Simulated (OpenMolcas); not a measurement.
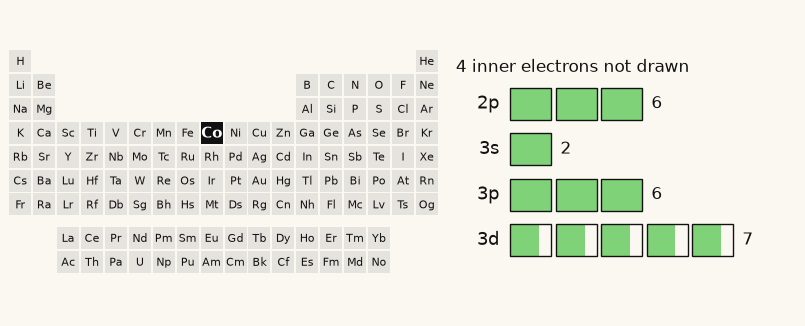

Left, the place of cobalt in the periodic table; right, the outer shells of the leading configuration of the lowest level: a box for each of the 2l + 1 orbitals, shaded by the share of the shell that is filled, with the electron count at the right.

## Run report: Co²⁺, multiconfigurational calculation (part 1 of 2)

Co²⁺, among 3 point charges of −2 e at 2.12 Å, trigonal planar (D3h), whose field is part of the energies. Computed at this level: state-averaged CASSCF, active space 7 electrons in the shell 3d, basis ANO-RCC-VDZP, DKH2 scalar Hamiltonian, spin-orbit coupling by RASSI with atomic mean-field integrals (OpenMolcas).

## Log (extracts)
```
--- SEWARD ---
Basis set label: CO.ANO-RCC...5S4P2D1F.

      Electronic valence basis set:
      ------------------
      Associated Effective Charge  27.000000 au
      Associated Actual Charge     27.000000 au
      Nuclear Model: Point charge

      Shell  nPrim  nBasis  Cartesian Spherical Contaminant
         s      21       5        X
         p      15       4        X
         d      10       2                 X
         f       6       1                 X
                  Relativistic Douglas-Kroll-Hess integrals:
                    - DKH order of Hamiltonian: 2
                    - DKH order of Properties : 0
                  Atomic mean-field integrals
--- RASSCF ---
Wave function specifications:
      -----------------------------

      Number of closed shell electrons          18
      Number of electrons in active shells       7
      Max number of holes in RAS1 space          0
      Max nr of electrons in RAS3 space          0
      Number of inactive orbitals                9
      Number of active orbitals                  5
      Number of secondary orbitals              20
      Spin quantum number                      1.5
      State symmetry                             1
Orbital specifications:
      -----------------------

      Symmetry species                           1
                                                 a
      Frozen orbitals                            0
      Inactive orbitals                          9
      Active orbitals                            5
      RAS1 orbitals                              0
      RAS2 orbitals                              5
      RAS3 orbitals                              0
      Secondary orbitals                        20
      Deleted orbitals                           0
      Number of basis functions                 34
      Number of CSFs                            10
      Number of root(s) required                10
      Iter CI   SX   CI       RASSCF       Energy    max ROT     max BLB   max BLB  Level Ln srch  Step   QN
          iter iter root      energy       change     param      element    value   shift minimum  type update
 Nr of preliminary CI iterations:   1
      Total energies have been shifted. Add                -1000.00 au
        1   1    7    0  -393.92009696    0.00E+00  -9.05E-02   14  27 1  2.54E-01*  0.11   0.00    SX    NO
        2   1    8    0  -393.95910661   -3.90E-02* -5.42E-02    9  22 1  2.17E-01*  0.37   0.00    SX    NO
        3   1    7    0  -393.97784737   -1.87E-02* -3.67E-02    7  20 1 -1.32E-01*  0.17   0.00    SX    NO
        4   1    7    0  -393.98323207   -5.38E-03* -2.90E-02    9  22 1  9.98E-02*  0.31   0.00    SX    NO
        5   1    7    0  -393.98714968   -3.92E-03* -1.14E-02    7  20 1 -7.46E-02*  0.20   0.59    LS   YES
        6   1    6    0  -393.99113727   -3.99E-03*  4.91E-03    7  20 1 -6.22E-03*  0.24   1.06    QN   YES
        7   1    5    0  -393.99121170   -7.44E-05*  3.14E-03   12  15 1 -2.69E-03*  0.24   1.64    LS   YES
        8   1    6    0  -393.99122514   -1.34E-05* -1.58E-03    9  22 1  2.55E-03*  0.25   1.01    QN   YES
        9   1    5    0  -393.99123143   -6.29E-06* -4.11E-04    9  22 1  5.48E-04*  0.24   1.25    QN   YES
       10   1    4    0  -393.99123177   -3.38E-07* -4.16E-05   14  17 1 -5.45E-05   0.24   1.06    QN   YES
       11   1    4    0  -393.99123178   -9.77E-09  -1.84E-05   14  17 1 -1.72E-05   0.24   1.38    QN   YES
      Convergence after 11 iterations
       12   1    4    0  -393.99123178   -1.05E-09  -1.84E-05    9  22 1 -2.30E-06   0.24   1.38    QN   YES
      Natural orbitals and occupation numbers for root  1
      sym 1:   1.070348   1.929652   1.000000   1.929652   1.070348
      Natural orbitals and occupation numbers for root  2
      sym 1:   1.000000   1.175045   1.175045   1.824955   1.824955
      Natural orbitals and occupation numbers for root  3
      sym 1:   1.000000   1.824955   1.824955   1.175045   1.175045
::    RASSCF root number  1 Total energy:  -1394.02944754
::    RASSCF root number  2 Total energy:  -1394.02780895
::    RASSCF root number  3 Total energy:  -1394.02780895
::    RASSCF root number  4 Total energy:  -1394.01651053
::    RASSCF root number  5 Total energy:  -1394.01651053
::    RASSCF root number  6 Total energy:  -1394.00609291
::    RASSCF root number  7 Total energy:  -1394.00607287
::    RASSCF root number  8 Total energy:  -1393.94238163
::    RASSCF root number  9 Total energy:  -1393.94238163
::    RASSCF root number 10 Total energy:  -1393.89730224
--- RASSCF ---
Wave function specifications:
      -----------------------------

      Number of closed shell electrons          18
      Number of electrons in active shells       7
      Max number of holes in RAS1 space          0
      Max nr of electrons in RAS3 space          0
      Number of inactive orbitals                9
      Number of active orbitals                  5
      Number of secondary orbitals              20
      Spin quantum number                      0.5
      State symmetry                             1
Orbital specifications:
      -----------------------

      Symmetry species                           1
                                                 a
      Frozen orbitals                            0
      Inactive orbitals                          9
      Active orbitals                            5
      RAS1 orbitals                              0
      RAS2 orbitals                              5
      RAS3 orbitals                              0
      Secondary orbitals                        20
      Deleted orbitals                           0
      Number of basis functions                 34
      Number of CSFs                            40
      Number of root(s) required                40
      Iter CI   SX   CI       RASSCF       Energy    max ROT     max BLB   max BLB  Level Ln srch  Step   QN
          iter iter root      energy       change     param      element    value   shift minimum  type update
 Nr of preliminary CI iterations:   1
      Total energies have been shifted. Add                -1000.00 au
        1   1    6    0  -393.87028202    0.00E+00  -5.85E-03   11  24 1 -1.50E-02*  0.24   0.00    SX    NO
        2   1    7    0  -393.87052376   -2.42E-04*  3.35E-03    9  20 1 -1.61E-02*  0.22   0.00    SX    NO
        3   1    6    0  -393.87058035   -5.66E-05*  2.83E-03    7  22 1  9.34E-03*  0.24   0.00    SX    NO
        4   1    6    0  -393.87061181   -3.15E-05*  2.20E-03    9  20 1 -8.03E-03*  0.22   0.00    SX    NO
        5   1    6    0  -393.87063015   -1.83E-05*  9.66E-04    7  22 1  6.13E-03*  0.23   0.56    LS   YES
        6   1    5    0  -393.87065990   -2.98E-05* -1.00E-04   12  15 1 -1.05E-04*  0.23   1.00    QN   YES
        7   1    4    0  -393.87065995   -4.86E-08* -7.77E-05   12  15 1 -5.07E-05   0.23   1.77    LS   YES
        8   1    4    0  -393.87065996   -1.14E-08* -1.28E-05   11  24 1  2.91E-05   0.23   1.00    QN   YES
        9   1    4    0  -393.87065996   -1.89E-09  -5.95E-06    7  22 1  9.63E-06   0.23   1.35    QN   YES
      Convergence after  9 iterations
       10   1    4    0  -393.87065996   -1.91E-10  -5.95E-06   12  25 1 -9.31E-07   0.23   1.35    QN   YES
      Natural orbitals and occupation numbers for root  1
      sym 1:   1.137195   1.725416   1.137225   1.725725   1.274439
      Natural orbitals and occupation numbers for root  2
      sym 1:   1.137196   1.725725   1.137224   1.725416   1.274439
      Natural orbitals and occupation numbers for root  3
      sym 1:   1.210064   1.500000   1.579872   1.210064   1.500000
::    RASSCF root number  1 Total energy:  -1393.94328022
::    RASSCF root number  2 Total energy:  -1393.94328022
::    RASSCF root number  3 Total energy:  -1393.94012192
::    RASSCF root number  4 Total energy:  -1393.94000728
::    RASSCF root number  5 Total energy:  -1393.93567945
::    RASSCF root number  6 Total energy:  -1393.93567945
::    RASSCF root number  7 Total energy:  -1393.93463255
::    RASSCF root number  8 Total energy:  -1393.93463255
::    RASSCF root number  9 Total energy:  -1393.93148817
::    RASSCF root number 10 Total energy:  -1393.93148817
::    RASSCF root number 11 Total energy:  -1393.92997253
::    RASSCF root number 12 Total energy:  -1393.92036764
::    RASSCF root number 13 Total energy:  -1393.92036764
::    RASSCF root number 14 Total energy:  -1393.91489244
::    RASSCF root number 15 Total energy:  -1393.91327846
::    RASSCF root number 16 Total energy:  -1393.91327846
::    RASSCF root number 17 Total energy:  -1393.90311303
::    RASSCF root number 18 Total energy:  -1393.90113837
::    RASSCF root number 19 Total energy:  -1393.90105731
::    RASSCF root number 20 Total energy:  -1393.89880117
::    RASSCF root number 21 Total energy:  -1393.89880117
::    RASSCF root number 22 Total energy:  -1393.89185476
::    RASSCF root number 23 Total energy:  -1393.89185476
::    RASSCF root number 24 Total energy:  -1393.89135788
::    RASSCF root number 25 Total energy:  -1393.88876390
::    RASSCF root number 26 Total energy:  -1393.88876390
::    RASSCF root number 27 Total energy:  -1393.88389971
::    RASSCF root number 28 Total energy:  -1393.88389971
::    RASSCF root number 29 Total energy:  -1393.82727598
::    RASSCF root number 30 Total energy:  -1393.82710939
```

(Continued in part 2.) Outcome of the run: converged.

Run time: the OpenMolcas run behind this took 16 s (wall time) on one thread (processor not recorded). Launch command: `OMP_NUM_THREADS=1 MOLCAS_MEM=1689 MOLCAS_PROJECT=a pymolcas a.inp > a.log`.
